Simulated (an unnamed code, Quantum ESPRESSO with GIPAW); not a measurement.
# Solid-state NMR of Li2O by GIPAW

The task is to compute NMR shifts of Li2O site by site and to simulate its spectra.

Main program and level: Quantum ESPRESSO with GIPAW 8.0dev (patched build); DFT, PBE, plane-wave PAW (pslibrary 1.0.0 recipes), scalar-relativistic, GIPAW; a patched development version of the program.

### 1. Set-up

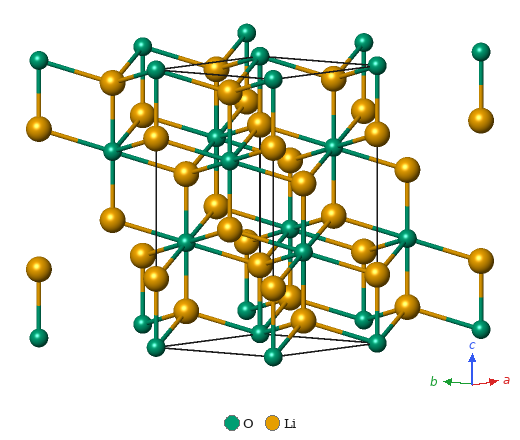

Start, viewed from a free direction; oxygen teal, lithium orange. 2×2×1 cells are drawn. This picture shows the conventional cell, with its axes. Some periodic images of atoms are drawn too.

The cell is an entry of the Crystallography Open Database; it need not be the form that is stable at ambient conditions. A first single point, before any relaxation, gave a pressure of -10.1 GPa: the cell is larger than this functional's rest cell.

This structure had its atoms relaxed beforehand (DFT, PBE, plane-wave PAW, default files (PAW set soft_2), scalar-relativistic, the unnamed code), starting from the database entry, since shieldings follow bond lengths closely.

### 2. Self-consistent run

The shielding is a linear response of the occupied states, which this run provides. It is converged far beyond what an energy needs, since the response uses the wavefunctions themselves. No empty states are asked for: the response is solved without them. The mesh has a spacing of 0.36 Å⁻¹ at most. The PAW files were made with ld1.x from the pslibrary 1.0.0 recipes, with GIPAW reconstruction switched on.

Contents of scf.in:

```
&control
  calculation = 'scf'
  prefix = 'x'
  outdir = './tmp/'
  pseudo_dir = './'
/
&system
  ibrav = 0
  nat = 3
  ntyp = 2
  ecutwfc = 55
  ecutrho = 330
  nbnd = 6
/
&electrons
  conv_thr = 1.0d-10
  mixing_beta = 0.7
  electron_maxstep = 100
/
ATOMIC_SPECIES
  O 15.999 O.pbe-n-kjpaw_psl.1.0.0-gipaw.UPF
  Li 6.940 Li.pbe-sl-kjpaw_psl.1.0.0-gipaw.UPF
CELL_PARAMETERS angstrom
  1.81200000 1.04615869 2.65666667
  -1.81200000 1.04615869 2.65666667
  0.00000000 -2.09231738 2.65666667
ATOMIC_POSITIONS crystal
  O -0.00000000 -0.00000000 -0.00000000
  Li 0.75298835 0.75298835 0.75298835
  Li 0.24701165 0.24701165 0.24701165
K_POINTS automatic
  6 6 6 0 0 0
```

On the command line:

```sh
> mpirun -np 2 pw.x -nk 2 -in scf.in > scf.out
```

The program printed:

```text
using ibrav=0 with symmetry is DISCOURAGED, use correct ibrav instead

     bravais-lattice index     =            0
     lattice parameter (alat)  =       6.3904  a.u.
     unit-cell volume          =     203.9110 (a.u.)^3
     number of atoms/cell      =            3
     number of atomic types    =            2
     number of electrons       =        12.00
     number of Kohn-Sham states=            6
     kinetic-energy cutoff     =      55.0000  Ry
     charge density cutoff     =     330.0000  Ry
     scf convergence threshold =      1.0E-10
     mixing beta               =       0.7000
     number of iterations used =            8  plain     mixing
     Exchange-correlation= SLA-PW-PBX-PBC
                           (   1   4   3   4   0   0   0)
[...]
O                 6.00    15.99900     O ( 1.00)
     Li                3.00     6.94000     Li( 1.00)

     12 Sym. Ops., with inversion, found
[...]
number of k points=    32
[...]
Dense  grid:    20693 G-vectors     FFT dimensions: (  40,  40,  40)

     Smooth grid:    11207 G-vectors     FFT dimensions: (  32,  32,  32)

     Check: negative core charge=   -0.000004

     Initial potential from superposition of free atoms

     starting charge      11.9908, renormalised to      12.0000
     Starting wfcs are   14 randomized atomic wfcs

     Self-consistent Calculation

     iteration #  1     ecut=    55.00 Ry     beta= 0.70
     Davidson diagonalization with overlap
     ethr =  1.00E-02,  avg # of iterations =  1.0

     total energy              =     -71.66336428 Ry
     estimated scf accuracy    <       0.58010162 Ry

     iteration #  2     ecut=    55.00 Ry     beta= 0.70
     Davidson diagonalization with overlap
     ethr =  4.83E-03,  avg # of iterations =  5.8

     total energy              =     -71.84085491 Ry
     estimated scf accuracy    <       0.94263446 Ry

     iteration #  3     ecut=    55.00 Ry     beta= 0.70
     Davidson diagonalization with overlap
     ethr =  4.83E-03,  avg # of iterations =  2.0

     total energy              =     -71.77234543 Ry
     estimated scf accuracy    <       0.20130653 Ry

[...]
c_bands:  3 eigenvalues not converged
     c_bands:  4 eigenvalues not converged
     c_bands:  2 eigenvalues not converged
[...]
c_bands: 30 eigenvalues not converged on the other pools
[...]
c_bands:  4 eigenvalues not converged
     c_bands:  1 eigenvalues not converged
     c_bands: 17 eigenvalues not converged on the other pools
[...]
total energy              =     -71.99803440 Ry
[...]
iteration # 30     ecut=    55.00 Ry     beta= 0.70
     Davidson diagonalization with overlap
     ethr =  1.24E-11,  avg # of iterations =  1.6

     total energy              =     -71.99803440 Ry
     estimated scf accuracy    <          1.1E-09 Ry

     iteration # 31     ecut=    55.00 Ry     beta= 0.70
     Davidson diagonalization with overlap
     ethr =  9.20E-12,  avg # of iterations =  4.2

     End of self-consistent calculation
     [one-electron energies left out]

!    total energy              =     -71.99803440 Ry
     total all-electron energy =      -180.844940 Ry
     estimated scf accuracy    <          2.9E-11 Ry

     The total energy is the sum of the following terms:
     one-electron contribution =     -30.67940355 Ry
     hartree contribution      =      17.55835136 Ry
     xc contribution           =     -14.82779421 Ry
     ewald contribution        =     -34.64279162 Ry
     one-center paw contrib.   =      -9.40639637 Ry

     convergence has been achieved in  31 iterations
[...]
JOB DONE.
```

It converged in 31 cycles to an estimated accuracy of 3e-11 Ry, on 32 irreducible k-points.

### 3. Shieldings

A uniform field breaks periodicity, so gipaw.x applies it as a wave of small q and takes the limit. It solves for the first-order states, builds the induced current and gets the field at each nucleus by Biot–Savart; the PAW spheres add what the smooth waves miss near the nuclei. pawproj makes the reconstruction use the PAW data sets' own projectors.

Contents of nmr.in:

```
&inputgipaw
  job = 'nmr'
  prefix = 'x'
  tmp_dir = './tmp/'
  restart_mode = 'from_scratch'
  verbosity = 'low'
  q_gipaw = 0.01
  spline_ps = .true.
  conv_threshold = 1.0d-14
  use_nmr_macroscopic_shape = .true.
  pawproj(1) = .true.
  pawproj(2) = .true.
/
```

On the command line:

```sh
> mpirun -np 2 gipaw.x -nk 2 -in nmr.in > nmr.out
```

The program printed:

```text
[banner, memory and clock lines left out]
[a note of our patched build left out]

     Parallelizing q-star over 1 images

     IMPORTANT: XC functional enforced from input :
     Exchange-correlation= PBE
                           (   1   4   3   4   0   0   0)
     Any further DFT definition will be discarded
     Please, verify this is what you really want

     Check: negative core charge=   -0.000004
[...]
WARNING: some symmetry operations do not permute x, y and z, so the susceptibility and the shape term are
     wrong: all shieldings move alike (in wurtzite BN nosym gave 13 and 6 ppm more at 3 and 6 points an axis).
     Run pw.x with nosym, and raise the mesh until the susceptibility stays

     alpha_pv=     86.9305 eV

     spline_ps is .false., expect some extrapolation errors

     q-space interpolation up to    66.00 Rydberg

     GIPAW job: nmr
     NMR macroscopic correction: yes
             0.6667          0.0000          0.0000
             0.0000          0.6667          0.0000
             0.0000          0.0000          0.6667
[...]
Computing the magnetic susceptibility     isolve=0    ethr=  0.1000E-13
     Starting from scratch
     k-point #    1 of    16      pool #  1
[...]
End of magnetic susceptibility calculation

     f-sum rule (1st term):
            -9.2809         -0.0000          0.0000
             0.0000         -9.2809         -0.0000
             0.0000         -0.0000         -9.2959

     f-sum rule (2nd term):
            -0.1144          0.0000         -0.0000
            -0.0000         -0.1144          0.0000
             0.0000          0.0000         -0.0995

     f-sum rule (should be    -9.3940):
            -9.3953         -0.0000          0.0000
             0.0000         -9.3953         -0.0000
             0.0000         -0.0000         -9.3954

[... susceptibilities left out ...]
     Contributions to the NMR chemical shifts: -------------------------------

     Macroscopic shape contribution in ppm:                    5.52
             5.6754          0.0000         -0.0000
            -0.0000          5.6754          0.0000
             0.0000          0.0000          5.1978

     Core contribution in ppm:

     Atom  1  O   pos: (  0.000000  0.000000 -0.000000)  core sigma:         271.07
     Atom  2  Li  pos: (  0.000000 -0.000000  1.774663)  core sigma:           0.00
     Atom  3  Li  pos: ( -0.000000  0.000000  0.582163)  core sigma:           0.00

     Bare contribution in ppm:

     Atom  1  O   pos: (  0.000000  0.000000 -0.000000)  bare sigma:          50.83
[...]
Atom  2  Li  pos: (  0.000000 -0.000000  1.774663)  bare sigma:          12.32
[...]
Atom  3  Li  pos: ( -0.000000  0.000000  0.582163)  bare sigma:          12.32
[...]
Diamagnetic contribution in ppm:

     Atom  1  O   pos: (  0.000000  0.000000 -0.000000)  dia sigma:          17.07
[...]
Atom  2  Li  pos: (  0.000000 -0.000000  1.774663)  dia sigma:          70.06
[...]
Atom  3  Li  pos: ( -0.000000  0.000000  0.582163)  dia sigma:          70.06
[...]
Paramagnetic contribution in ppm:

     Atom  1  O   pos: (  0.000000  0.000000 -0.000000)  para sigma:          67.19
[...]
Atom  2  Li  pos: (  0.000000 -0.000000  1.774663)  para sigma:          -2.52
[...]
Atom  3  Li  pos: ( -0.000000  0.000000  0.582163)  para sigma:          -2.52
[...]
Paramagnetic US occ-occ contribution in ppm:

     Atom  1  O   pos: (  0.000000  0.000000 -0.000000)  para_oo sigma:          -0.37
[...]
Atom  2  Li  pos: (  0.000000 -0.000000  1.774663)  para_oo sigma:          -0.01
[...]
Atom  3  Li  pos: ( -0.000000  0.000000  0.582163)  para_oo sigma:          -0.01
[...]
Paramagnetic US L_R Q_R contribution in ppm:

     Atom  1  O   pos: (  0.000000  0.000000 -0.000000)  para_lq sigma:        -221.25
[...]
Atom  2  Li  pos: (  0.000000 -0.000000  1.774663)  para_lq sigma:          -0.27
[...]
Atom  3  Li  pos: ( -0.000000  0.000000  0.582163)  para_lq sigma:          -0.27
[...]
Total NMR chemical shifts in ppm: ---------------------------------------
     (adopting the Simpson convention for anisotropy and asymmetry)-----------

     Atom  1  O   pos: (  0.000000  0.000000 -0.000000)  Total sigma:         190.06
           192.5698          0.0000          0.0000
             0.0000        192.5698          0.0000
             0.0000          0.0000        185.0510

     O       1    anisotropy:     -7.52    eta:    0.0000
[...]
Atom  2  Li  pos: (  0.000000 -0.000000  1.774663)  Total sigma:          85.10
            84.0844          0.0000          0.0000
             0.0000         84.0844          0.0000
             0.0000          0.0000         87.1216

     Li      2    anisotropy:      3.04    eta:    0.0000
[...]
Atom  3  Li  pos: ( -0.000000  0.000000  0.582163)  Total sigma:          85.10
[... its tensor is left out ...]
```

The f-sum rule is met to 0.0014 of 9.4 (0.01 %). Converged shieldings require that this miss be small, but a small miss does not prove them. gipaw.x warns that with these symmetry operations the susceptibility and the shape term are unreliable; the other terms are not touched.

From the symmetric part of each tensor, with principal values σ11 ≤ σ22 ≤ σ33: σ_iso is their mean, the span is σ33 − σ11 and the skew 3(σ_iso − σ22)/span. (gipaw.x prints an anisotropy in another convention.)

| site | atom no. | atoms in cell | σ_iso (ppm) | span (ppm) | skew |
| --- | --- | --- | --- | --- | --- |
| O | 1 | 1 | 184.5 | 7.0 | -1.00 |
| Li | 2 | 2 | 79.58 | 3.51 | 1.00 |

The printed totals hold a macroscopic shape term of 5.5 ppm, which is taken off the shieldings here and below (some reference lines add a sphere's term back, as they say). It is the term of a spherical sample, from the valence susceptibility, a rough estimate, since the susceptibility converges slowly and lacks part of the PAW terms, above all in hexagonal and trigonal cells. Differences within the crystal don't depend on it, but shieldings of different compounds can't be compared to better than a few ppm without it.

An axis of order three or more runs through O and Li, so two principal values coincide and the skew is ±1. In this run the largest span is that of O (site symmetry -3m), with principal values 179.9, 186.9 and 186.9 ppm.

### 4. Electric field gradients

7Li and 17O have a quadrupole moment, which couples to the field gradient and broadens the lines. The gradient is a property of the ground-state density and needs no response; it is taken from a second code that counts the whole PAW charge. C_Q = eQV_zz/h, with Q = -0.0401 barn for 7Li, -0.02558 barn for 17O.

This step: DFT, PBE, plane-wave PAW, default files (PAW set soft_2), scalar-relativistic, field gradients (unnamed code), on the same atoms.

Contents of input.yaml:

```yaml
crystal:
  lattice:
    - [1.812, 1.0461586878, 2.6566666667]
    - [-1.812, 1.0461586878, 2.6566666667]
    - [0.0, -2.0923173755, 2.6566666667]
  atoms:
    - { symbol: O, position: [0.0, 0.0, 0.0] }
    - { symbol: Li, position: [0.7529883533, 0.7529883533, 0.7529883533] }
    - { symbol: Li, position: [0.2470116467, 0.2470116467, 0.2470116467] }
kpoints:
  mp_grid: { grid: [6, 6, 6] }
scf:
  occupations: { method: fixed }
hamiltonian:
  xc: pbe
output:
  forces: false
  stress: false
  efg: { quadrupole_moments_barn: { O: -0.02558, Li: -0.0401 } }
```

On the command line:

```sh
> dft run input.yaml --threads 2 --pin off --max-ram 4096MiB --backend cpu --events-out ev --progress --plain --runs-dir out
```

The program printed:

```text
[... set-up, SCF cycles and energies left out ...]
--- PAW observables at the nuclei: V_zz in 10²¹ V/m², potentials from the cell's mean, atoms counted from 1 ---
  atom   1  O  V_zz =    -2.176469   η = 0.0000   by run symmetry: allowed   C_q = +1.3462 MHz
  atom   2  Li V_zz =    -0.113136   η = 0.0000   by run symmetry: allowed   C_q = +0.1097 MHz
  atom   3  Li V_zz =    -0.113136   η = 0.0000   by run symmetry: allowed   C_q = +0.1097 MHz
[the lines on potentials at the nuclei are left out]
```

The job ended after 0.38 s (2 threads; peak memory 0.26 GiB; 0.59 s of CPU time).

The same from gipaw.x, job efg, which warns that it leaves out the neighbours' augmentation charge. V_zz in 10²¹ V/m²:

| site | unnamed code | gipaw.x | η_Q, first | η_Q, second |
| --- | --- | --- | --- | --- |
| O | -2.176 | -2.003 | 0.00 | 0.00 |
| Li | -0.113 | -0.091 | 0.00 | 0.00 |

Among gradients over 0.05 the ratio is farthest from one on Li, by 20 %; the first column is used below.

Among nuclei of half-integer spin the second-order effect is largest for 17O on O (spin 5/2, C_Q 1.35 MHz): at 9.4 T it moves the centre of gravity of the MAS line by -3.7 ppm from δ_iso, and by a quarter of that at twice the field, by δ_Q = −(3/40)(C_Q/ν0)²(1 + η²/3)[I(I+1) − 3/4]/[I²(2I−1)²] × 10⁶ ppm with ν0 = 54.3 MHz.

### 5. NMR parameters by site

A shielding is counted from the bare nucleus and a shift from a reference compound, with the opposite sign. Here the reference is a mean over several measured solids, with the slope held at one.

Shifts follow from reference lines fitted to measured solids with this functional and these files. 7Li: δ = (88.36 − σ), zero at aqueous Li+, fitted to 4 measured values, from Li2S, LiBr, LiCl and LiF, with a scatter of 1.00 ppm r.m.s. (this compound left out), with σ taken with the shape term of a sphere (5.5 ppm here). Kinds of site that fitted badly were split off after the misses were seen, so the scatter is that of the points kept.

Covalently bonded atoms count as neighbours within 1.18 times the sum of their radii. Otherwise a cation's neighbours lie within 1.2 times its shortest bond (1.3 for large cations, each anion's radius taken off where they differ), and an anion's are the cations that count it.

| site | atom no. | atoms in cell | surroundings | bonds (Å) | δ_iso (ppm) | C_Q (MHz) | η_Q |
| --- | --- | --- | --- | --- | --- | --- | --- |
| O | 1 | 1 | bound to Li8 | 1.97 to 2.20 | - | 1.35 | 0.00 |
| Li | 2 | 2 | LiO4 | 1.97 to 2.20 | 3.27 | 0.110 | 0.00 |

Simulated spectrum, 7Li fast MAS, 16.4 T (271.4 MHz), central transition to second order, lines broadened by 0.5 ppm; rigid lattice, with dipolar and J couplings and satellite transitions left out: a single narrow line at 3.27 ppm.

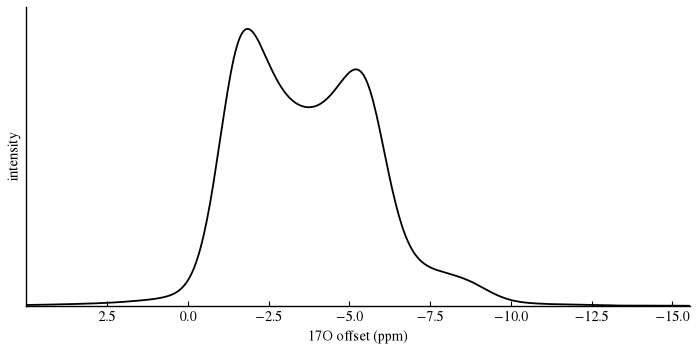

Simulated spectrum: 17O fast MAS, 9.4 T (54.3 MHz), central transition to second order, lines broadened by 1.5 ppm; the axis counts ppm from the isotropic position of O, as −Δσ; rigid lattice, with dipolar and J couplings and satellite transitions left out. Most prominent maxima (ppm: height): -1.9: 1.00, -5.2: 0.85.

### 6. Result

Each row names what was changed: the structure as given shows what the relaxation did; another cell volume at fixed fractional coordinates shows the pull of bond length; another mesh tests the sampling of the zone; another functional shows how far the paramagnetic term hangs on the exchange-correlation form; another file of one element tests how much hangs on the way the file is built.

Changes of σ_iso (ppm) against the run above (PBE, cutoffs 55 and 330 Ry, mesh 6×6×6). A run is marked as doubtful where the f-sum miss passes 0.015 electrons, or that much for each three atoms in larger cells (with Tl, Pb, Hg, Bi or Sn a third of that, or a mesh spacing over 0.26 Å⁻¹), or where the susceptibility is unphysically large.

| run | f-sum miss | O | Li |
| --- | --- | --- | --- |
| structure as given | 0.0015 | +0.0 | +0.03 |
| volume × 1.040 | 0.0014 | -3.0 | +0.36 |
| mesh 3×3×3 (marked) | 0.13 | -60.7 | -0.27 |
| revPBE | 0.0014 | +9.2 | +0.56 |
| file Li.pbe-s-kjpaw, cutoffs 115 and 690 Ry | 0.0012 | -0.2 | -0.07 |

The largest move is -60.7 ppm, on O, from mesh 3×3×3.

### 7. Results

```json
{
  "7Li shift": "3.27 ppm",
  "7Li size of C_Q": "0.110 MHz",
  "17O shielding without shape term": "184.5 ppm",
  "17O size of C_Q": "1.35 MHz"
}
```

7Li has one site (LiO4), with isotropic shift 3.27 ppm and C_Q 0.11 MHz. A finer mesh and a higher cutoff were not carried through on these files. The largest change with the functional is 9.2 ppm in absolute shielding; part of that drops out once each functional has its own reference line. In PBE checks against another PAW code, field gradients made this way came out 2 to 6 % larger on O (three silicas and corundum) and 10 % smaller on Al (corundum alone). This build of gipaw.x prints that it is not audited and that its numbers are no references by themselves. It also reports spline_ps as false although the input sets it; why was not traced. The sphere term behind these shifts is unreliable in hexagonal and trigonal cells, by up to a few ppm. pw.x warned of eigenvalues not converged in some cycles of 4 ground-state runs, which then met the threshold.

[Banner, clock, file and message-heading lines were taken out of the pw.x and gipaw.x logs.]

[Logs are printed without paths, hosts, clocks, repeated set-up lines and the standing remarks that a program may print on its own settings, such as how far it seeks lower states.]

[Hosts, paths, dates, database ids (printed as entryN), source tags and the programs' standing remarks are cut or masked in the printed files.]

[Where no reference line passes its bar on scatter, no shift is given, so a measured shift of this compound may stand uncompared.]
